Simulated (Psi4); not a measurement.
# CO (SMILES [C-]#[O+]): B2PLYP/aug-cc-pVTZ (density fitting for correlation)

Aim: the vertical ionisation energy of CO at B2PLYP/aug-cc-pVTZ (density fitting for correlation), from 2 runs. 

The results are computed with Psi4 1.11.

2 further runs of the same task are left out: 1 that didn't finish, 1 set aside as unsound or not needed.

**Experimental background.**

From NIST CCCBDB, for the gas: vertical ionisation energy 14.01 eV.

The runs below are set against these values where they give the same quantity.

## (1) Starting point

CO has 2 atoms, charge 0, and is taken as a singlet. As SMILES, `[C-]#[O+]`. The shape is that of a PBE0-D4/def2-TZVP optimisation.

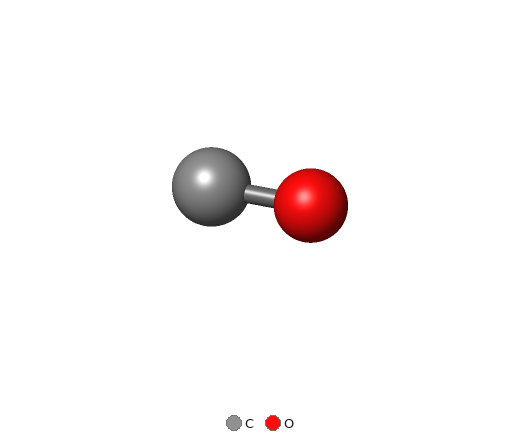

The structure, seen from a chosen angle (carbon grey, oxygen red).

## (2) The energy at B2PLYP/aug-cc-pVTZ (density fitting for correlation)

The input, calc.py:

```python
import psi4

psi4.set_memory('1600 MB')
psi4.set_num_threads(1)
psi4.core.set_output_file('psi4.out', False)

geom = psi4.geometry("""
0 1
C      0.90687957    -0.29309652     0.46714030
O     -0.90687957     0.29309652    -0.46714030
units au
symmetry c1
no_reorient
no_com
""")

psi4.set_options({
    'basis': 'aug-cc-pVTZ',
    'puream': True,
    'e_convergence': 1e-09,
    'd_convergence': 1e-08,
    'scf_type': 'pk',
    'dft_radial_points': 99,
    'dft_spherical_points': 590,
    'num_frozen_docc': 2,
})

E = psi4.energy('b2plyp')
print('E =', round(E, 9))
for k, v in sorted(psi4.core.scalar_variables().items()):
    print(f'{k:45s} {v:18.10f}')
```

Run with:

```console
python calc.py
```

psi4.out:

```text
[...]
  Running in c1 symmetry.
[...]
  Nuclear repulsion =   22.611783245024757
[...]
  Multiplicity = 1
[...]
  Nalpha       = 7
  Nbeta        = 7
[...]
    Number of basis functions: 92
[...]
   @RKS iter   1:  -113.12603807565634   -6.36768e-01   3.96469e-03 ADIIS/DIIS
[...]
   @RKS iter   9:  -113.16736111291986   -1.25056e-12   3.08422e-09 DIIS
[...]
    Orbital Energies [Eh]
    ---------------------
    Doubly Occupied:
       1A    -19.839168     2A    -10.741613     3A     -1.321935
       4A     -0.676850     5A     -0.551546     6A     -0.551546
       7A     -0.456356
[...]
  @RKS Final Energy:  -113.16736111291986
   => Energetics <=
    Nuclear Repulsion Energy =             22.6117832450247569
    One-Electron Energy =                -198.4899492992790897
    Two-Electron Energy =                  69.3607817607093438
    DFT Exchange-Correlation Energy =      -6.6499768193748645
    Empirical Dispersion Energy =           0.0000000000000000
    VV10 Nonlocal Energy =                  0.0000000000000000
    Total Energy =                       -113.1673611129198633
[...]
 Multipole Moments:
 ------------------------------------------------------------------------------------
     Multipole            Electronic (a.u.)      Nuclear  (a.u.)        Total (a.u.)
 ------------------------------------------------------------------------------------
 L = 1.  Multiply by 2.5417464519 to convert [e a0] to [Debye]
 Dipole X            :          1.8294496           -1.8137591            0.0156905
 Dipole Y            :         -0.5912641            0.5861930           -0.0050710
 Dipole Z            :          0.9423629           -0.9342806            0.0080823
 Magnitude           :                                                    0.0183638
[...]
```

The script printed:

```text
E = -113.287035336
B2PLYP DOUBLE-HYBRID CORRECTION ENERGY             -0.1196742233
B2PLYP TOTAL ENERGY                              -113.2870353362
CURRENT ENERGY                                   -113.2870353362
CURRENT REFERENCE ENERGY                         -113.1673611129
DD SOLVATION ENERGY                                 0.0000000000
DFT FUNCTIONAL TOTAL ENERGY                      -113.1673611129
DFT TOTAL ENERGY                                 -113.2870353362
DFT VV10 ENERGY                                     0.0000000000
DFT XC ENERGY                                      -6.6499768194
DOUBLE-HYBRID CORRECTION ENERGY                    -0.1196742233
GRID ELECTRONS ALPHA                                6.9999999961
GRID ELECTRONS BETA                                 6.9999999961
GRID ELECTRONS TOTAL                               13.9999999921
NUCLEAR REPULSION ENERGY                           22.6117832450
ONE-ELECTRON ENERGY                              -198.4899492993
PCM POLARIZATION ENERGY                             0.0000000000
PE ENERGY                                           0.0000000000
SCF ITERATION ENERGY                             -113.1673611129
SCF ITERATIONS                                      9.0000000000
SCF TOTAL ENERGY                                 -113.1673611129
TWO-ELECTRON ENERGY                                69.3607817607
XC GRID RADIAL POINTS                              99.0000000000
XC GRID SPHERICAL POINTS                          590.0000000000
XC GRID TOTAL POINTS                           115259.0000000000
```

It took 4.2 s on 1 thread of Intel Xeon 6975P-C (Granite Rapids), shared host; peak memory 0.65 GiB.

## (3) The doublet cation

The input, input.in:

```
memory 1600 MB

molecule {
  1 2
  C
  O 1 R2

  R2 = 1.123331
  symmetry c1
}

set reference uks
set puream true
set e_convergence 1e-09
set d_convergence 1e-08
set scf_type pk
set dft_radial_points 99
set dft_spherical_points 590
set num_frozen_docc 2
set maxiter 100

result, w = energy("b2plyp/aug-cc-pVTZ", return_wfn=True)
```

Run with:

```console
psi4 -i input.in -o input.out -n 1
```

input.out:

```text
[...]
  Running in c1 symmetry.
[...]
  Nuclear repulsion =   22.611773477416719
[...]
  Multiplicity = 2
[...]
  Nalpha       = 7
  Nbeta        = 6
[...]
    Number of basis functions: 92
[...]
   @UKS iter   1:  -112.55918932596558   -6.99199e-02   5.06070e-03 DIIS/ADIIS
[...]
   @UKS iter  12:  -112.65751046592933   -6.65068e-12   4.38767e-09 DIIS
[...]
   @S^2 Observed:                7.909856882E-01
[...]
    Orbital Energies [Eh]
    ---------------------
    Alpha Occupied:
       1A    -20.248852     2A    -11.249387     3A     -1.708358
       4A     -1.066775     5A     -0.954738     6A     -0.920490
       7A     -0.920490
    Alpha Virtual:
       8A     -0.358813     9A     -0.358813    10A     -0.153560
      11A     -0.117365    12A     -0.106799    13A     -0.106799
      14A     -0.036408    15A     -0.008376    16A     -0.008376
      17A      0.006225    18A      0.006226    19A      0.025831
      20A      0.098779    21A      0.112242    22A      0.112242
      23A      0.184687    24A      0.184687    25A      0.193838
[...]
  @UKS Final Energy:  -112.65751046592933
   => Energetics <=
    Nuclear Repulsion Energy =             22.6117734774167189
    One-Electron Energy =                -192.7536691545137728
    Two-Electron Energy =                  63.9587876532208455
    DFT Exchange-Correlation Energy =      -6.4744024420531119
    Empirical Dispersion Energy =           0.0000000000000000
    VV10 Nonlocal Energy =                  0.0000000000000000
    Total Energy =                       -112.6575104659293345
[...]
 Multipole Moments:
 ------------------------------------------------------------------------------------
     Multipole            Electronic (a.u.)      Nuclear  (a.u.)        Total (a.u.)
 ------------------------------------------------------------------------------------
 L = 1.  Multiply by 2.5417464519 to convert [e a0] to [Debye]
 Dipole X            :          0.0000000            0.0000000            0.0000000
 Dipole Y            :          0.0000000            0.0000000            0.0000000
 Dipole Z            :         -1.1801487            0.0023137           -1.1778351
 Magnitude           :                                                    1.1778351
[...]
```

Wall time 6.9 s (1 thread of Intel Xeon 6975P-C (Granite Rapids), shared host); peak memory 0.66 GiB.

## (4) What came out

Level: B2PLYP/aug-cc-pVTZ (density fitting for correlation), 2 core orbitals frozen.

```
                                                                quantity          value
                                                singlet CO: total energy  -113.28704 Eh
                           singlet CO: HOMO energy (SCF part's orbitals)      -12.42 eV
                           singlet CO: LUMO energy (SCF part's orbitals)        0.62 eV
                         singlet CO: HOMO–LUMO gap (SCF part's orbitals)       13.04 eV
                                            doublet cation: total energy  -112.77219 Eh
doublet cation: HOMO energy (SCF part's orbitals) (highest over α and β)      -25.05 eV
 doublet cation: LUMO energy (SCF part's orbitals) (lowest over α and β)      -15.25 eV
                                                    doublet cation: ⟨S²⟩          0.791
                      vertical ionisation energy (to the doublet cation)      14.010 eV
```

Removing an electron at fixed nuclei costs 14.01 eV (1352 kJ/mol). The negative HOMO energy of the first species, 12.42 eV, lies 1.59 eV below that difference. The measured vertical value is 14.01 eV (NIST CCCBDB): this level is within 0.01 eV.
